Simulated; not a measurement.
# The vacancy V_Ca in CaV2O6 (C2/m) at charge +1, part 2 of 3

How does the lattice of CaV2O6 (C2/m) respond to V_Ca at charge +1, and which states lie at the filling edge? The model is a cell of 36 host atoms with 1 Ca taken out.

Plane-wave PAW DFT, PBEsol; relaxation and single points of a defect supercell at fixed charge in a uniform background.

So far: The starting structure; Relaxation, PBEsol.

## Step 2: Relaxation, PBEsol (continued)

Level of this step: plane-wave PAW DFT, PBEsol; relaxation of all atoms of a defect supercell at fixed charge in a uniform background.

Relaxation path:

```csv
step,energy less that of the first step (eV),largest force component (eV/Å)
1,0.0000,3.9325
2,-0.6956,1.9639
3,-0.9749,0.5690
4,-1.0760,0.2328
5,-1.1033,0.0902
6,-1.1058,0.0459
7,-1.1069,0.0217
8,-1.1062,0.0847
9,-1.1075,0.0137
```

Relaxation step 8 was tried and not accepted.

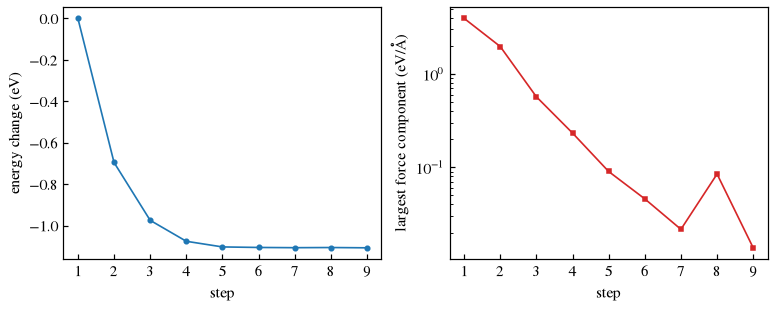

Energy and largest force along the relaxation.

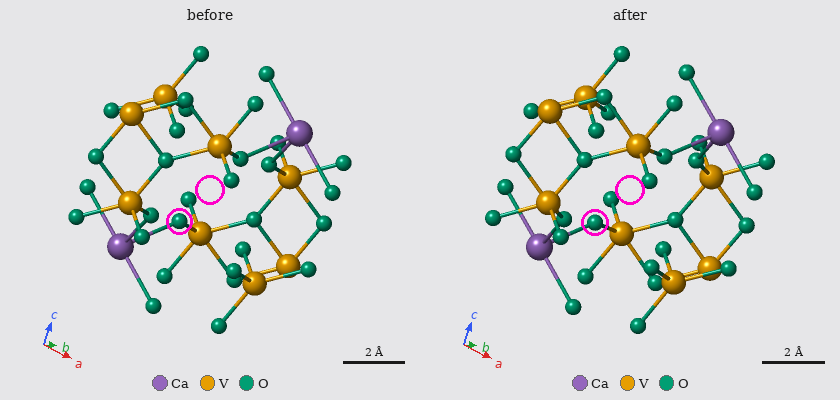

Before and after: the atoms that start within 5 Å of the centre. O28, which moves most, is ringed if it is among them. A ring with no atom in it marks the empty centre.

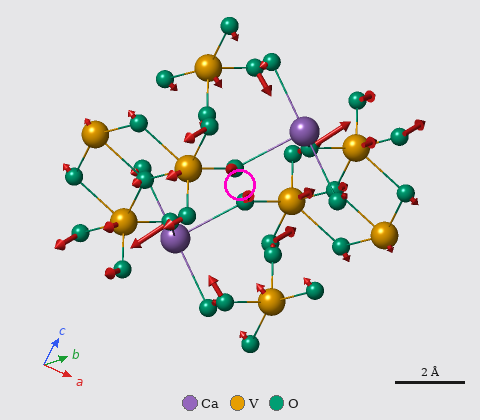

Displacements in the relaxation from the typed sites near the centre, exaggerated, the mean shift taken out; the longest in the cell stands for 0.31 Å. A ring marks the centre wherever it is empty.

The atoms that moved most (Å, from the sites as typed, ahead of the random displacement, the mean shift of all atoms taken out):

```csv
atom,dx,dy,dz,length
O28,0.226,-0.192,0.078,0.306
O31,0.182,0.197,0.112,0.290
O20,-0.181,-0.187,-0.107,0.282
O23,-0.188,0.189,-0.089,0.281
O17,0.207,-0.003,0.114,0.237
O14,-0.204,0.002,-0.113,0.233
O32,0.159,0.039,0.125,0.206
O35,0.148,-0.050,0.101,0.186
```

Final coordinates:

```xyz
35
Lattice="-1.6434 3.6166 6.9752 8.7620 0.0000 7.1929 10.4054 3.6166 0.2177" Properties=species:S:1:pos:R:3 pbc="T T T"
Ca    0.0048    0.0092   -0.0011
Ca    5.1859    1.8067    0.1059
Ca    3.5561    1.8081    7.0814
V     6.5238    1.8276    4.7800
V    11.8073    3.6127    5.0576
V    10.1719    3.6112   11.9941
V    15.2941    5.4141   11.9823
V     2.2403    1.8207    2.4058
V     7.3408    3.6218    2.3826
V     5.7039    3.6203    9.3230
V    11.0006    5.4048    9.6051
O     1.6720    1.7969    4.3252
O     6.8402    3.6204    4.3250
O     5.0622    3.6186   11.2362
O    10.4545    5.4237   11.5269
O     7.0760    1.8106    2.8593
O    12.4619    3.6138    3.1475
O    10.6802    3.6141   10.0574
O    15.8342    5.4347   10.0527
O     7.4643    1.6213    6.1105
O    12.7370    3.6213    6.4740
O     2.3461    3.6122    6.1907
O     7.4572    5.6140    6.1291
O     4.9522    1.8566    5.2557
O    10.2627    3.5951    5.4661
O     8.6032    3.6138   12.4014
O    13.7238    5.3887   12.4605
O    10.1007    1.6170    8.2431
O    15.1599    3.6121    8.1911
O     4.7669    3.6195    7.9117
O    10.0571    5.6219    8.2774
O     3.8199    1.8477    1.9596
O     8.9065    3.6294    1.9631
O     7.2463    3.6265    8.9035
O    12.5709    5.3757    9.1287
```

The largest force component ends at 0.0137 eV/Å, within the tolerance of 0.02 eV/Å. The energy fell by 1.11 eV, counted from the randomly displaced start.

Neighbours of the ideal centre at the end:

```csv
atom,distance (Å)
O34,2.286
O25,2.288
O23,2.612
O20,2.615
O31,2.622
O28,2.626
O18,3.447
O13,3.452
```

## Step 3: Single point on the relaxed structure

The relaxed structure is kept and the sampling changed to a 2×2×2 shifted mesh. This run also reports how far each state near the gap is spread, and the spin density at the nuclei.

The sampling is now a 2×2×2 shifted mesh.

Input file qp1_M3.point/input.yaml:

```yaml
crystal:
  checkpoint: "../qp1_M3.relax.run"
  host: checkpoint
total_charge: 1
basis:
  ecutwfc: 420
  xc_grid: 2
hamiltonian:
  xc: pbesol
kpoints:
  mp_grid: { grid: [2, 2, 2], shift: [0.5, 0.5, 0.5] }
magnetization:
  spin_polarized: true
  initial_magnetization: 3
  spin_locking: { lock_magnetization: hard }
scf:
  occupations: { method: fermi_dirac, width: 0.01 }
  max_iter: 60
output:
  forces: true
  eigenvalues: true
  charged_corrections:
    epsilon: [[3.38, 0.0, 0.03], [0.0, 4.53, 0.0], [0.03, 0.0, 3.74]]
    static_epsilon: [[7.76, 0.0, 0.7], [0.0, 17.15, 0.0], [0.7, 0.0, 8.97]]
    defect_position: [0.5, 0.5, 0.5]
  eigenstates: { localisation: true }
  populations: true
  efg: {}
checkpoint:
  read: "../qp1_M3.relax.run"
  write: "../qp1_M3.point.run"
  compress: false
  write_wavefunctions: false
  write_every: 100000
```

Command:

```
$ dft run input.yaml --threads 2 --pin off --max-ram 3768MiB --backend cpu --events-out ev --progress --plain --runs-dir out
```

Numbers of over 12 decimals in the logs are rounded to 6 here.

Log:

```text
[...]
crystal.checkpoint: the structure is that of <dir>, a `relax` run, at its step 9: its result, under pbesol at a charge of 1 e; 35 atoms read, 0 with a starting moment; crystal.structure_sha256 for this input is
[...]
Crystal: 35 atoms, lattice volume = 527.564 Å³
Basis set: ecut = 420 eV, 10307 PW (Γ), exchange–correlation on 108×160×150 points (8 copies of the dense FFT grid, shifted against one another)
Bands: 175, of which v1, the nominal top of the filled ones, is band 139 counted from 1 (138 counted from 0)
Symmetry: 1 space group operations
[...]
k-points: 4 of 8 (time reversal used)
[...]
Stability of the state it starts from, as read at its close in the collinear treatment: not read negative (Ritz values of 1 − χ₀K, real part plus size of imaginary part, from 0.91 to 0.96, by its mixing steps under no symmetry); [...]
Starting moments: Σ|m| = 3 μB on 35 of 35 sites; this step starts from the density that it was given
[...]
iter 1 solved again at ethr=2.43e-5 eV; its pass at ethr=3.10e-3 eV (dr2=6.74e-2 eV) is discarded
[...]
SCF iter  19: F=-41949.670366 eV  HF=-41949.670366 eV  |F-HF|=9.39e-10  |Δ(HF+E_count)|=   2.28e-9  Δρ=1.04e-6 (↑6.23e-7 ↓1.04e-6)  dr2=1.08e-8  dr2_m=1.44e-9  M=3.000 μB ∫|m|=4.061 μB  ethr=3.61e-11  ⟨swp⟩=3.0  Hψ=2721  notcnv=0
SCF 1 converged in 19 iterations: F = -41949.670366 eV  dr2 = 1.08e-8
[...]
SCF converged after 19 iterations
[...]
Magnetization: 3.0000 μB (140.0000 up, 137.0000 down)
Absolute magnetization: 4.0615 μB (∫|ρ↑−ρ↓|, with the PAW one-centre terms)
[...]
Per-site moments (μB) at R_I (Å): [(-0.000135802, 0.950292), (-0.000213096, 0.949985), (-6.12553977281358e-5, 0.948181), [... 32 left out ...]
Free energy (F): -41949.670366 eV
[...]
Internal energy: -41949.663309 eV  (E = F + TS)
E sigma→0 (E₀):  -41949.666838 eV
Entropy (-TS):   -0.007058 eV (-0.202 meV/atom)
Fermi energy:    2.760817 (↑ 4.144856, ↓ 2.760817) eV
[...]
--- Forces (eV/Å), atoms counted from 1 ---
  atom   1  Ca     0.00009819    -0.00669942    -0.00086226
  atom   2  Ca     0.00074676     0.00642410     0.00189323
  [... 2 atoms left out ...]
  atom   5  V      0.21508152    -0.05366229    -0.09933678
  [... 7 atoms left out ...]
  atom  13  O     -0.00263903     0.02065798    -0.04454543
  [... 4 atoms left out ...]
  atom  18  O      0.00273125    -0.03832396     0.03695779
  [... 1 atom left out ...]
  atom  20  O     -0.02383611    -0.00272187     0.04313595
  [... 2 atoms left out ...]
  atom  23  O      0.04754463     0.02253238     0.03059173
  [... 1 atom left out ...]
  atom  25  O     -0.13517074     0.01896865     0.04305294
  [... 2 atoms left out ...]
  atom  28  O     -0.03690956    -0.01928890    -0.01077154
  [... 2 atoms left out ...]
  atom  31  O      0.01658097     0.00603045    -0.04892872
  [... 2 atoms left out ...]
  atom  34  O      0.12313878    -0.01764870    -0.04016171
  [... 1 atom left out ...]
  max |Σ_I F_I| component: 1.48e-5 eV/Å
--- PAW observables at the nuclei: V_zz in 10²¹ V/m², potentials from the cell's mean, atoms counted from 1 ---
  atom   1  Ca V_zz =    -0.910841   η = 0.2386   by run symmetry: allowed
            electrostatic potential = -2212.321921 V   contact ρ = 41137.460598 e/Å³   contact ρ_s (e/Å³): all electrons +0.001192, valence +0.000924
  [... 6 lines on atoms farther from the defect left out ...]
  atom   5  V  V_zz =    -2.805868   η = 0.4951   by run symmetry: allowed
[...]
atom  13  O  V_zz =    +2.926459   η = 0.7536   by run symmetry: allowed
[...]
atom  18  O  V_zz =    +2.998411   η = 0.8557   by run symmetry: allowed
[...]
atom  20  O  V_zz =    +3.863638   η = 0.4098   by run symmetry: allowed
[...]
atom  23  O  V_zz =    +3.705875   η = 0.4954   by run symmetry: allowed
[...]
atom  25  O  V_zz =    -3.331082   η = 0.3864   by run symmetry: allowed
[...]
atom  28  O  V_zz =    +3.855278   η = 0.4133   by run symmetry: allowed
[...]
atom  31  O  V_zz =    +4.185782   η = 0.3221   by run symmetry: allowed
[...]
atom  34  O  V_zz =    -3.397362   η = 0.3787   by run symmetry: allowed
[...]
F Makov-Payne    = n/a  (the rows are of the electrons' constant alone; dft place-levels tells what screens the charge)
[...]
--- Band table (eV; the first three rows and the last of 8) ---
[...]
[... further k-points left out ...]
--- Löwdin populations: 35 sites ---
  site symbol       q [e]    m [muB]
     0     Ca      8.2636    -0.0018
     1     Ca      8.2654    -0.0013
  [... 2 atoms left out ...]
     4      V     11.6370    -0.0823
  [... 7 atoms left out ...]
    12      O      6.6491     0.0799
  [... 4 atoms left out ...]
    17      O      6.6509     0.0723
  [... 1 atom left out ...]
    19      O      6.4967     0.2225
  [... 2 atoms left out ...]
    22      O      6.4956     0.2132
  [... 1 atom left out ...]
    24      O      6.3120     0.2193
  [... 2 atoms left out ...]
    27      O      6.5020     0.2032
  [... 2 atoms left out ...]
    30      O      6.4971     0.2266
  [... 2 atoms left out ...]
    33      O      6.3110     0.2235
  [... 1 atom left out ...]
  spilling = 0.004856 (of n_electrons = 277.000000)
```

Run time: 1.9 min. Hardware: 2 threads of Arm Neoverse V2, shared host; peak memory 1.6 GiB; 3.8 min of CPU time.

Under PBEsol at a 2×2×2 shifted mesh the largest force component on this structure is 0.22 eV/Å, so it isn't at rest in these settings.

From eigenstates.tsv, first k-point; energies on the run's zero. The participation number counts the atoms that a state is spread over, of 35; bands count from 0.

```csv
spin,band,energy (eV),occupation,participation,largest share on,share
down,131,2.435,1.00,16.9,O23,0.10
down,132,2.542,1.00,15.5,O22,0.11
down,133,2.597,1.00,18.0,O34,0.09
down,134,2.654,1.00,18.4,O15,0.08
down,135,2.710,0.99,21.7,O19,0.07
down,136,2.737,0.92,17.9,O25,0.10
down,137,2.782,0.11,19.3,O13,0.08
down,138,2.879,0.00,17.7,O17,0.12
down,139,2.909,0.00,15.9,O14,0.12
down,140,5.747,0.00,8.3,V9,0.18
down,141,5.814,0.00,8.5,V6,0.19
up,134,2.328,1.00,19.0,O28,0.08
up,135,2.392,1.00,20.3,O26,0.08
up,136,2.441,1.00,20.5,O15,0.09
up,137,2.474,1.00,22.5,O33,0.07
up,138,2.502,1.00,17.5,O19,0.11
up,139,2.522,1.00,18.1,O18,0.09
up,140,5.758,0.00,8.1,V9,0.19
up,141,5.821,0.00,8.3,V6,0.19
up,142,5.888,0.00,12.0,V5,0.15
up,143,5.919,0.00,12.2,V7,0.13
up,144,5.955,0.00,8.3,V11,0.18
```

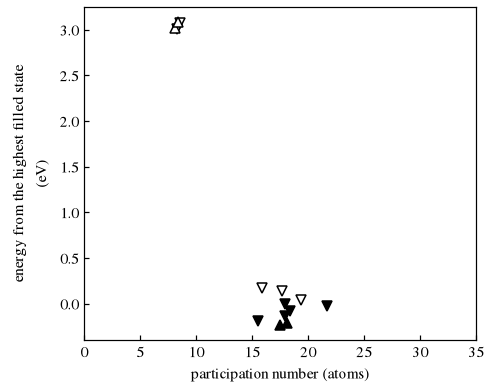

States next to the filling edge at the first k-point: energy against spread. Filled marks are occupied, open marks empty; triangles up and down are the spins.

Löwdin populations of the atoms near the centre, and their excess over far atoms of the same element, which can also hold differences between inequivalent host sites (the log counts sites from 0):

```csv
atom,distance from the centre (Å),electrons,excess
O34,2.29,6.311,-0.305
O25,2.29,6.312,-0.304
O23,2.61,6.496,-0.121
O20,2.61,6.497,-0.119
O31,2.62,6.497,-0.119
O28,2.63,6.502,-0.114
O18,3.45,6.651,0.035
O13,3.45,6.649,0.033
```

The largest moments in the atoms' spheres: O17 0.25, O14 0.24, O31 0.17, O20 0.16, O34 0.16, O25 0.16 μB.

Isotropic hyperfine couplings from the contact spin densities (Fermi contact term with core polarisation, no dipolar part), the largest:

```csv
atom,isotope,distance from the centre (Å),contact spin density (e/Å³),A (MHz)
V11,51V,3.75,-0.0899,-5.2
V4,51V,3.75,-0.0885,-5.1
V7,51V,3.74,-0.0883,-5.1
V8,51V,3.75,-0.0860,-5.0
V10,51V,3.73,-0.0746,-4.3
V5,51V,3.72,-0.0741,-4.3
O17,17O,5.09,0.136,-4.1
O14,17O,5.09,0.129,-3.9
V9,51V,5.02,-0.0357,-2.1
V6,51V,5.00,-0.0340,-2.0
```

[end of part 2 of 3]

[Logs are printed without paths, hosts, clocks, repeated set-up lines and the standing remarks that a program may print on its own settings, such as how far it seeks lower states.]

[Hosts, paths, dates, database ids (printed as entryN), source tags and the programs' standing remarks are cut or masked in the printed files.]

[A defect's name tells the site on which it was built; relaxed atoms can leave that site.]

[For some hosts the program warned that the k-mesh of the response run may be too coarse for force constants and the static dielectric constant; such warnings are not shown here.]
